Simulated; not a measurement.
# BH₃ (triplet): PBE, r2SCAN, PBE0, B3LYP over vertical spin and charge gaps and displaced geometries, cc-pVTZ

How well do these functionals follow the top wave-function level for BH₃ (triplet) over vertical spin and charge gaps and displaced geometries?

Computed with an electronic-structure code, Gaussian basis. Level: cc-pVTZ, all electrons in the functionals.

The runs, in order: PBE, r2SCAN, PBE0, B3LYP, at charge 0, triplet; charge 0, singlet; charge 0, quintet; charge 1, doublet; charge 1, quartet; displaced geometry v1; displaced geometry v2.

38 further runs of the same task are left out: 8 for a known fault of the program, 12 that didn't finish, 18 set aside as unsound or not needed.

**1. What is computed**

The geometry is a PBE0/def2-TZVP stationary point (not a proven minimum).

4 atoms, charge 0, spin multiplicity 3.

Atoms are counted from 1 here; the program's logs count them from 0.

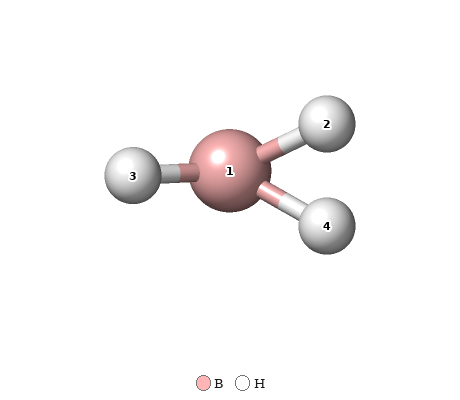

The geometry (boron pink, hydrogen white); atoms are numbered from 1 in the order of the file.

No dispersion term is added. B3LYP takes the VWN-RPA correlation.

The geometry shown and the zero of energy belong to the point charge 0, triplet. The yardstick, UCCSDT(Q), and other wave-function levels (R restricted, U unrestricted, valence and pair active spaces) come from earlier runs.

**2. PBE, charge 0, triplet**

The input, in.yaml:

```yaml
crystal:
  periodic: [false, false, false]
  atoms:
    - {symbol: B, position_ang: [-0.114887, 0.000009, 0.089052]}
    - {symbol: H, position_ang: [0.311423, 0.539087, -0.991887]}
    - {symbol: H, position_ang: [0.609492, -0.000048, 1.028622]}
    - {symbol: H, position_ang: [0.311340, -0.539134, -0.991888]}
basis:
  gaussian: {orbitals: cc-pVTZ}
magnetization: {spin_polarized: true, initial_magnetization: 2}
hamiltonian: {xc: {name: PBE}}
output: {orbitals: {seedname: orbitals}}
```

On the command line:

```
$ dft run in.yaml --threads 1 --pin off --events-out ev --progress --plain --max-ram 2393MiB
```

Standard output:

```text
Functional definition: PBE
  name "PBE"
  cite "Perdew, Burke & Ernzerhof, Phys. Rev. Lett. 77, 3865 (1996) doi:10.1103/PhysRevLett.77.3865"
  parent pbe
  parameter kappa = 0.804
  parameter beta = 0.06672455060314922
  exchange = pbe_x(kappa = kappa, mu = beta*pi^2/3)
  correlation = pbe_c(beta = beta)
392 factors; their error is unknown
mean field evaluation 1: about -717.5143 eV, gradient 1.5e1 eV
mean field evaluation 2: about -717.7594 eV, gradient 1.3e1 eV
mean field evaluation 4: about -719.1192 eV, gradient 3.5e-1 eV
mean field evaluation 8: about -719.1109 eV, gradient 2.3e-3 eV
mean field -719.11085298 eV, -26.4268364162 hartree, gradient 6.0e-5 eV, S^2 2.003177; 0 other end points of the search recorded, 0 dependent functions left out
reference -719.11088736 eV, -26.4268376797 hartree; 5, 3 occupied and 67, 69 virtual orbitals, 392 factors
Total energy: -719.11088736 eV, -26.4268376797 hartree
```

It took 0.6 s on 1 thread of Arm Neoverse V2, shared host.

From the report: ⟨S²⟩ of the determinant 2.003 (pure triplet: 2.00).

**3. PBE, charge 0, singlet**

Changes to in.yaml since step 2:

```diff
@@ -9,3 +9,3 @@
   gaussian: {orbitals: cc-pVTZ}
-magnetization: {spin_polarized: true, initial_magnetization: 2}
+magnetization: {spin_polarized: true, initial_magnetization: 0}
 hamiltonian: {xc: {name: PBE}}
```

Same command.

Standard output, shortened:

```text
Functional definition: PBE
  name "PBE"
  cite "Perdew, Burke & Ernzerhof, Phys. Rev. Lett. 77, 3865 (1996) doi:10.1103/PhysRevLett.77.3865"
  parent pbe
[...]
392 factors; their error is unknown
[...]
mean field -718.98092586 eV, -26.4220616825 hartree, gradient 8.5e-6 eV, S^2 0.745998; 8 other end points of the search recorded, 0 dependent functions left out
reference -718.98095776 eV, -26.4220628549 hartree; 4, 4 occupied and 68, 68 virtual orbitals, 392 factors
Total energy: -718.98095776 eV, -26.4220628549 hartree
```

Run time: 3 s. Hardware: 1 thread of Arm Neoverse V2, shared host.

From the report: ⟨S²⟩ of the determinant 0.746 (pure singlet: 0.00). The determinant is far from a pure spin state, so its energy mixes those of several spin states (harmless only where they are near-degenerate, as at dissociation).

From charge 0, triplet: +12.5 kJ/mol.

**4. PBE, charge 0, quintet**

Changes to in.yaml since step 3:

```diff
@@ -9,3 +9,3 @@
   gaussian: {orbitals: cc-pVTZ}
-magnetization: {spin_polarized: true, initial_magnetization: 0}
+magnetization: {spin_polarized: true, initial_magnetization: 4}
 hamiltonian: {xc: {name: PBE}}
```

The command is unchanged.

Standard output, shortened:

```text
Functional definition: PBE
  name "PBE"
  cite "Perdew, Burke & Ernzerhof, Phys. Rev. Lett. 77, 3865 (1996) doi:10.1103/PhysRevLett.77.3865"
  parent pbe
[...]
392 factors; their error is unknown
[...]
mean field -709.05494182 eV, -26.0572884972 hartree, gradient 2.7e-5 eV, S^2 6.000845; 4 other end points of the search recorded, 0 dependent functions left out
reference -709.05497886 eV, -26.0572898585 hartree; 6, 2 occupied and 66, 70 virtual orbitals, 392 factors
Total energy: -709.05497886 eV, -26.0572898585 hartree
```

It took 1.7 s on 1 thread of Arm Neoverse V2, shared host.

From the report: ⟨S²⟩ of the determinant 6.001 (pure quintet: 6.00).

From charge 0, triplet: +970.2 kJ/mol.

**5. PBE, charge 1, doublet**

Changes to in.yaml since step 4:

```diff
@@ -9,3 +9,4 @@
   gaussian: {orbitals: cc-pVTZ}
-magnetization: {spin_polarized: true, initial_magnetization: 4}
+total_charge: 1
+magnetization: {spin_polarized: true, initial_magnetization: 1}
 hamiltonian: {xc: {name: PBE}}
```

Launched as before.

Standard output, shortened:

```text
Functional definition: PBE
  name "PBE"
  cite "Perdew, Burke & Ernzerhof, Phys. Rev. Lett. 77, 3865 (1996) doi:10.1103/PhysRevLett.77.3865"
  parent pbe
[...]
392 factors; their error is unknown
[...]
mean field -709.64341306 eV, -26.0789144165 hartree, gradient 1.2e-5 eV, S^2 0.755982; 3 other end points of the search recorded, 0 dependent functions left out
reference -709.64344560 eV, -26.0789156123 hartree; 4, 3 occupied and 68, 69 virtual orbitals, 392 factors
Total energy: -709.64344560 eV, -26.0789156123 hartree
```

Wall time 1.2 s (1 thread of Arm Neoverse V2, shared host).

From the report: ⟨S²⟩ of the determinant 0.756 (pure doublet: 0.75).

From charge 0, triplet: +913.5 kJ/mol.

**6. PBE, charge 1, quartet**

Changes to in.yaml since step 5:

```diff
@@ -10,3 +10,3 @@
 total_charge: 1
-magnetization: {spin_polarized: true, initial_magnetization: 1}
+magnetization: {spin_polarized: true, initial_magnetization: 3}
 hamiltonian: {xc: {name: PBE}}
```

The command is unchanged.

Standard output, shortened:

```text
Functional definition: PBE
  name "PBE"
  cite "Perdew, Burke & Ernzerhof, Phys. Rev. Lett. 77, 3865 (1996) doi:10.1103/PhysRevLett.77.3865"
  parent pbe
[...]
392 factors; their error is unknown
[...]
mean field -705.30474884 eV, -25.9194714471 hartree, gradient 5.1e-5 eV, S^2 3.750911; 0 other end points of the search recorded, 0 dependent functions left out
reference -705.30478535 eV, -25.9194727888 hartree; 5, 2 occupied and 67, 70 virtual orbitals, 392 factors
Total energy: -705.30478535 eV, -25.9194727888 hartree
```

It took 0.66 s on 1 thread of Arm Neoverse V2, shared host.

From the report: ⟨S²⟩ of the determinant 3.751 (pure quartet: 3.75).

From charge 0, triplet: +1332.1 kJ/mol.

**7. PBE, displaced geometry v1**

The input, in.yaml:

```yaml
crystal:
  periodic: [false, false, false]
  atoms:
    - {symbol: B, position_ang: [-0.114206, -0.000529, 0.095527]}
    - {symbol: H, position_ang: [0.311271, 0.522407, -0.996565]}
    - {symbol: H, position_ang: [0.657304, 0.042583, 0.981331]}
    - {symbol: H, position_ang: [0.256375, -0.559318, -1.009377]}
basis:
  gaussian: {orbitals: cc-pVTZ}
magnetization: {spin_polarized: true, initial_magnetization: 2}
hamiltonian: {xc: {name: PBE}}
output: {orbitals: {seedname: orbitals}}
```

Same command.

Standard output, shortened:

```text
Functional definition: PBE
  name "PBE"
  cite "Perdew, Burke & Ernzerhof, Phys. Rev. Lett. 77, 3865 (1996) doi:10.1103/PhysRevLett.77.3865"
  parent pbe
[...]
392 factors; their error is unknown
[...]
mean field -719.10378789 eV, -26.4265767789 hartree, gradient 6.6e-5 eV, S^2 2.003088; 0 other end points of the search recorded, 0 dependent functions left out
reference -719.10382221 eV, -26.4265780403 hartree; 5, 3 occupied and 67, 69 virtual orbitals, 392 factors
Total energy: -719.10382221 eV, -26.4265780403 hartree
```

Wall time 0.57 s (1 thread of Arm Neoverse V2, shared host).

From the report: ⟨S²⟩ of the determinant 2.003 (pure triplet: 2.00).

From charge 0, triplet: +0.7 kJ/mol.

**8. PBE, displaced geometry v2**

The input, in.yaml:

```yaml
crystal:
  periodic: [false, false, false]
  atoms:
    - {symbol: B, position_ang: [-0.096070, 0.006930, 0.086383]}
    - {symbol: H, position_ang: [0.165366, 0.554382, -0.982963]}
    - {symbol: H, position_ang: [0.540055, -0.017176, 1.029366]}
    - {symbol: H, position_ang: [0.325012, -0.611533, -0.972930]}
basis:
  gaussian: {orbitals: cc-pVTZ}
magnetization: {spin_polarized: true, initial_magnetization: 2}
hamiltonian: {xc: {name: PBE}}
output: {orbitals: {seedname: orbitals}}
```

Launched as before.

Standard output, shortened:

```text
Functional definition: PBE
  name "PBE"
  cite "Perdew, Burke & Ernzerhof, Phys. Rev. Lett. 77, 3865 (1996) doi:10.1103/PhysRevLett.77.3865"
  parent pbe
[...]
392 factors; their error is unknown
[...]
mean field -719.02739686 eV, -26.4237694603 hartree, gradient 5.8e-5 eV, S^2 2.003463; 0 other end points of the search recorded, 0 dependent functions left out
reference -719.02743091 eV, -26.4237707115 hartree; 5, 3 occupied and 67, 69 virtual orbitals, 392 factors
Total energy: -719.02743091 eV, -26.4237707115 hartree
```

It took 0.6 s on 1 thread of Arm Neoverse V2, shared host.

From the report: ⟨S²⟩ of the determinant 2.003 (pure triplet: 2.00).

From charge 0, triplet: +8.1 kJ/mol.

**9. r2SCAN, charge 0, triplet**

The input, in.yaml:

```yaml
crystal:
  periodic: [false, false, false]
  atoms:
    - {symbol: B, position_ang: [-0.114887, 0.000009, 0.089052]}
    - {symbol: H, position_ang: [0.311423, 0.539087, -0.991887]}
    - {symbol: H, position_ang: [0.609492, -0.000048, 1.028622]}
    - {symbol: H, position_ang: [0.311340, -0.539134, -0.991888]}
basis:
  gaussian: {orbitals: cc-pVTZ}
magnetization: {spin_polarized: true, initial_magnetization: 2}
hamiltonian: {xc: {name: r2SCAN}}
```

The command is unchanged.

Standard output, shortened:

```text
Functional definition: r2SCAN
  name "r2SCAN"
  cite "Furness, Kaplan, Ning, Perdew & Sun, J. Phys. Chem. Lett. 11, 8208 (2020) doi:10.1021/acs.jpclett.0c02405"
  cite "Furness, Kaplan, Ning, Perdew & Sun, J. Phys. Chem. Lett. 11, 9248 (2020) doi:10.1021/acs.jpclett.0c03077"
  parent r2scan
[...]
392 factors; their error is unknown
[...]
mean field -720.08541587 eV, -26.4626509416 hartree, gradient 5.6e-5 eV, S^2 2.005455; 0 other end points of the search recorded, 0 dependent functions left out
reference -720.08542766 eV, -26.4626513752 hartree; 5, 3 occupied and 67, 69 virtual orbitals, 392 factors
Total energy: -720.08542766 eV, -26.4626513752 hartree
```

Wall time 1.2 s (1 thread of Arm Neoverse V2, shared host).

From the report: ⟨S²⟩ of the determinant 2.005 (pure triplet: 2.00).

**10. r2SCAN, charge 0, singlet**

Changes to in.yaml since step 9:

```diff
@@ -9,3 +9,4 @@
   gaussian: {orbitals: cc-pVTZ}
-magnetization: {spin_polarized: true, initial_magnetization: 2}
+magnetization: {spin_polarized: true, initial_magnetization: 0}
 hamiltonian: {xc: {name: r2SCAN}}
+output: {forces: true}
```

The command is unchanged.

Standard output:

```text
Functional definition: r2SCAN
  name "r2SCAN"
  cite "Furness, Kaplan, Ning, Perdew & Sun, J. Phys. Chem. Lett. 11, 8208 (2020) doi:10.1021/acs.jpclett.0c02405"
  cite "Furness, Kaplan, Ning, Perdew & Sun, J. Phys. Chem. Lett. 11, 9248 (2020) doi:10.1021/acs.jpclett.0c03077"
  parent r2scan
  parameter k0 = 0.174
  parameter k1 = 0.065
  parameter a1 = 4.9479
  exchange = r2scan_x(k0 = k0, k1 = k1, a1 = a1)
  correlation = r2scan_c
392 factors; their error is unknown
mean field evaluation 1: about -718.0100 eV, gradient 1.4e1 eV
mean field evaluation 2: about -718.8096 eV, gradient 9.1e0 eV
mean field evaluation 4: about -719.3797 eV, gradient 4.1e-1 eV
mean field evaluation 8: about -719.3696 eV, gradient 3.9e-3 eV
mean field evaluation 16: about -719.8828 eV, gradient 1.6e0 eV
mean field evaluation 32: about -719.3777 eV, gradient 7.0e-1 eV
mean field evaluation 64: about -719.7634 eV, gradient 5.3e-2 eV
mean field -719.90155200 eV, -26.4558940691 hartree, gradient 2.7e-6 eV, S^2 0.813923; 6 other end points of the search recorded, 0 dependent functions left out
the calculation of the forces begins
reference -719.90156328 eV, -26.4558944838 hartree; 4, 4 occupied and 68, 68 virtual orbitals, 392 factors
Total energy: -719.90156328 eV, -26.4558944838 hartree
Atom 0 at    -0.114887     0.000009     0.089052 Å, force     1.994458    -0.000152    -1.737187 eV/Å
Atom 1 at     0.311423     0.539087    -0.991887 Å, force    -0.673901     1.299431     0.685431 eV/Å
Atom 2 at     0.609492    -0.000048     1.028622 Å, force    -0.646458     0.000049     0.366326 eV/Å
Atom 3 at     0.311340    -0.539134    -0.991888 Å, force    -0.674100    -1.299328     0.685430 eV/Å
Dipole moment:     0.017265    -0.000001    -0.174148 e Å
```

It took 6 s on 1 thread of Arm Neoverse V2, shared host.

From the report: ⟨S²⟩ of the determinant 0.814 (pure singlet: 0.00). The determinant is far from a pure spin state, so its energy mixes those of several spin states (harmless only where they are near-degenerate, as at dissociation).

From charge 0, triplet: +17.7 kJ/mol.

**11. r2SCAN, charge 0, quintet**

Changes to in.yaml since step 10:

```diff
@@ -9,3 +9,3 @@
   gaussian: {orbitals: cc-pVTZ}
-magnetization: {spin_polarized: true, initial_magnetization: 0}
+magnetization: {spin_polarized: true, initial_magnetization: 4}
 hamiltonian: {xc: {name: r2SCAN}}
```

Same command.

Standard output:

```text
Functional definition: r2SCAN
  name "r2SCAN"
  cite "Furness, Kaplan, Ning, Perdew & Sun, J. Phys. Chem. Lett. 11, 8208 (2020) doi:10.1021/acs.jpclett.0c02405"
  cite "Furness, Kaplan, Ning, Perdew & Sun, J. Phys. Chem. Lett. 11, 9248 (2020) doi:10.1021/acs.jpclett.0c03077"
  parent r2scan
  parameter k0 = 0.174
  parameter k1 = 0.065
  parameter a1 = 4.9479
  exchange = r2scan_x(k0 = k0, k1 = k1, a1 = a1)
  correlation = r2scan_c
392 factors; their error is unknown
mean field evaluation 1: about -708.6880 eV, gradient 1.3e1 eV
mean field evaluation 2: about -707.3912 eV, gradient 1.7e1 eV
mean field evaluation 4: about -710.0010 eV, gradient 8.6e-1 eV
mean field evaluation 8: about -710.0225 eV, gradient 4.5e-2 eV
mean field evaluation 16: about -710.0077 eV, gradient 8.5e-4 eV
mean field evaluation 32: about -709.6716 eV, gradient 3.1e-6 eV
mean field -710.00766494 eV, -26.0923004261 hartree, gradient 1.1e-5 eV, S^2 6.001832; 6 other end points of the search recorded, 0 dependent functions left out
the calculation of the forces begins
reference -710.00767699 eV, -26.0923008688 hartree; 6, 2 occupied and 66, 70 virtual orbitals, 392 factors
Total energy: -710.00767699 eV, -26.0923008688 hartree
Atom 0 at    -0.114887     0.000009     0.089052 Å, force    -5.276465     0.000409    -1.922001 eV/Å
Atom 1 at     0.311423     0.539087    -0.991887 Å, force     0.599564     0.574565    -1.916543 eV/Å
Atom 2 at     0.609492    -0.000048     1.028622 Å, force     4.077426    -0.000319     5.755087 eV/Å
Atom 3 at     0.311340    -0.539134    -0.991888 Å, force     0.599475    -0.574654    -1.916543 eV/Å
Dipole moment:     0.148266    -0.000012     0.157993 e Å
```

It took 4 s on 1 thread of Arm Neoverse V2, shared host.

From the report: ⟨S²⟩ of the determinant 6.002 (pure quintet: 6.00).

From charge 0, triplet: +972.4 kJ/mol.

**12. r2SCAN, charge 1, doublet**

Changes to in.yaml since step 11:

```diff
@@ -9,3 +9,4 @@
   gaussian: {orbitals: cc-pVTZ}
-magnetization: {spin_polarized: true, initial_magnetization: 4}
+total_charge: 1
+magnetization: {spin_polarized: true, initial_magnetization: 1}
 hamiltonian: {xc: {name: r2SCAN}}
```

Same command.

Standard output:

```text
Functional definition: r2SCAN
  name "r2SCAN"
  cite "Furness, Kaplan, Ning, Perdew & Sun, J. Phys. Chem. Lett. 11, 8208 (2020) doi:10.1021/acs.jpclett.0c02405"
  cite "Furness, Kaplan, Ning, Perdew & Sun, J. Phys. Chem. Lett. 11, 9248 (2020) doi:10.1021/acs.jpclett.0c03077"
  parent r2scan
  parameter k0 = 0.174
  parameter k1 = 0.065
  parameter a1 = 4.9479
  exchange = r2scan_x(k0 = k0, k1 = k1, a1 = a1)
  correlation = r2scan_c
392 factors; their error is unknown
mean field evaluation 1: about -709.2329 eV, gradient 1.4e1 eV
mean field evaluation 2: about -710.2351 eV, gradient 6.7e0 eV
mean field evaluation 4: about -710.5305 eV, gradient 2.2e-1 eV
mean field evaluation 8: about -710.5164 eV, gradient 1.9e-2 eV
mean field evaluation 16: about -710.5164 eV, gradient 1.1e-5 eV
mean field -710.51644367 eV, -26.1109976996 hartree, gradient 1.1e-5 eV, S^2 0.763715; 1 other end points of the search recorded, 0 dependent functions left out
the calculation of the forces begins
reference -710.51645540 eV, -26.1109981305 hartree; 4, 3 occupied and 68, 69 virtual orbitals, 392 factors
Total energy: -710.51645540 eV, -26.1109981305 hartree
Atom 0 at    -0.114887     0.000009     0.089052 Å, force     3.072975    -0.000237    -0.663810 eV/Å
Atom 1 at     0.311423     0.539087    -0.991887 Å, force    -0.850765     0.488636    -0.117378 eV/Å
Atom 2 at     0.609492    -0.000048     1.028622 Å, force    -1.371370     0.000105     0.898567 eV/Å
Atom 3 at     0.311340    -0.539134    -0.991888 Å, force    -0.850840    -0.488505    -0.117379 eV/Å
Dipole moment:    -0.169492     0.000013    -0.244034 e Å
```

It took 1.5 s on 1 thread of Arm Neoverse V2, shared host.

From the report: ⟨S²⟩ of the determinant 0.764 (pure doublet: 0.75).

From charge 0, triplet: +923.3 kJ/mol.

**13. r2SCAN, charge 1, quartet**

Changes to in.yaml since step 12:

```diff
@@ -10,3 +10,3 @@
 total_charge: 1
-magnetization: {spin_polarized: true, initial_magnetization: 1}
+magnetization: {spin_polarized: true, initial_magnetization: 3}
 hamiltonian: {xc: {name: r2SCAN}}
```

Same command.

Standard output:

```text
Functional definition: r2SCAN
  name "r2SCAN"
  cite "Furness, Kaplan, Ning, Perdew & Sun, J. Phys. Chem. Lett. 11, 8208 (2020) doi:10.1021/acs.jpclett.0c02405"
  cite "Furness, Kaplan, Ning, Perdew & Sun, J. Phys. Chem. Lett. 11, 9248 (2020) doi:10.1021/acs.jpclett.0c03077"
  parent r2scan
  parameter k0 = 0.174
  parameter k1 = 0.065
  parameter a1 = 4.9479
  exchange = r2scan_x(k0 = k0, k1 = k1, a1 = a1)
  correlation = r2scan_c
392 factors; their error is unknown
mean field evaluation 1: about -705.0576 eV, gradient 1.4e1 eV
mean field evaluation 2: about -706.0268 eV, gradient 6.9e0 eV
mean field evaluation 4: about -706.3471 eV, gradient 2.8e-1 eV
mean field evaluation 8: about -706.3394 eV, gradient 2.2e-1 eV
mean field evaluation 16: about -706.3395 eV, gradient 2.5e-5 eV
mean field -706.33952058 eV, -25.9574986071 hartree, gradient 2.5e-5 eV, S^2 3.751505; 0 other end points of the search recorded, 0 dependent functions left out
the calculation of the forces begins
reference -706.33953337 eV, -25.9574990771 hartree; 5, 2 occupied and 67, 70 virtual orbitals, 392 factors
Total energy: -706.33953337 eV, -25.9574990771 hartree
Atom 0 at    -0.114887     0.000009     0.089052 Å, force    -4.908038     0.000382    -4.120607 eV/Å
Atom 1 at     0.311423     0.539087    -0.991887 Å, force     0.481047     1.041060     0.531733 eV/Å
Atom 2 at     0.609492    -0.000048     1.028622 Å, force     3.946106    -0.000307     3.057143 eV/Å
Atom 3 at     0.311340    -0.539134    -0.991888 Å, force     0.480886    -1.041135     0.531731 eV/Å
Dipole moment:     0.340202    -0.000026     0.062941 e Å
```

Run time: 1.3 s. Hardware: 1 thread of Arm Neoverse V2, shared host.

From the report: ⟨S²⟩ of the determinant 3.752 (pure quartet: 3.75).

From charge 0, triplet: +1326.3 kJ/mol.

**14. r2SCAN, displaced geometry v1**

The input, in.yaml:

```yaml
crystal:
  periodic: [false, false, false]
  atoms:
    - {symbol: B, position_ang: [-0.114206, -0.000529, 0.095527]}
    - {symbol: H, position_ang: [0.311271, 0.522407, -0.996565]}
    - {symbol: H, position_ang: [0.657304, 0.042583, 0.981331]}
    - {symbol: H, position_ang: [0.256375, -0.559318, -1.009377]}
basis:
  gaussian: {orbitals: cc-pVTZ}
magnetization: {spin_polarized: true, initial_magnetization: 2}
hamiltonian: {xc: {name: r2SCAN}}
```

Same command.

Standard output, shortened:

```text
Functional definition: r2SCAN
  name "r2SCAN"
  cite "Furness, Kaplan, Ning, Perdew & Sun, J. Phys. Chem. Lett. 11, 8208 (2020) doi:10.1021/acs.jpclett.0c02405"
  cite "Furness, Kaplan, Ning, Perdew & Sun, J. Phys. Chem. Lett. 11, 9248 (2020) doi:10.1021/acs.jpclett.0c03077"
  parent r2scan
[...]
392 factors; their error is unknown
[...]
mean field -720.07985187 eV, -26.4624464686 hartree, gradient 6.1e-5 eV, S^2 2.005279; 0 other end points of the search recorded, 0 dependent functions left out
reference -720.07986371 eV, -26.4624469036 hartree; 5, 3 occupied and 67, 69 virtual orbitals, 392 factors
Total energy: -720.07986371 eV, -26.4624469036 hartree
```

It took 1.2 s on 1 thread of Arm Neoverse V2, shared host.

From the report: ⟨S²⟩ of the determinant 2.005 (pure triplet: 2.00).

From charge 0, triplet: +0.5 kJ/mol.

(Part 1 of 3 ends here.)
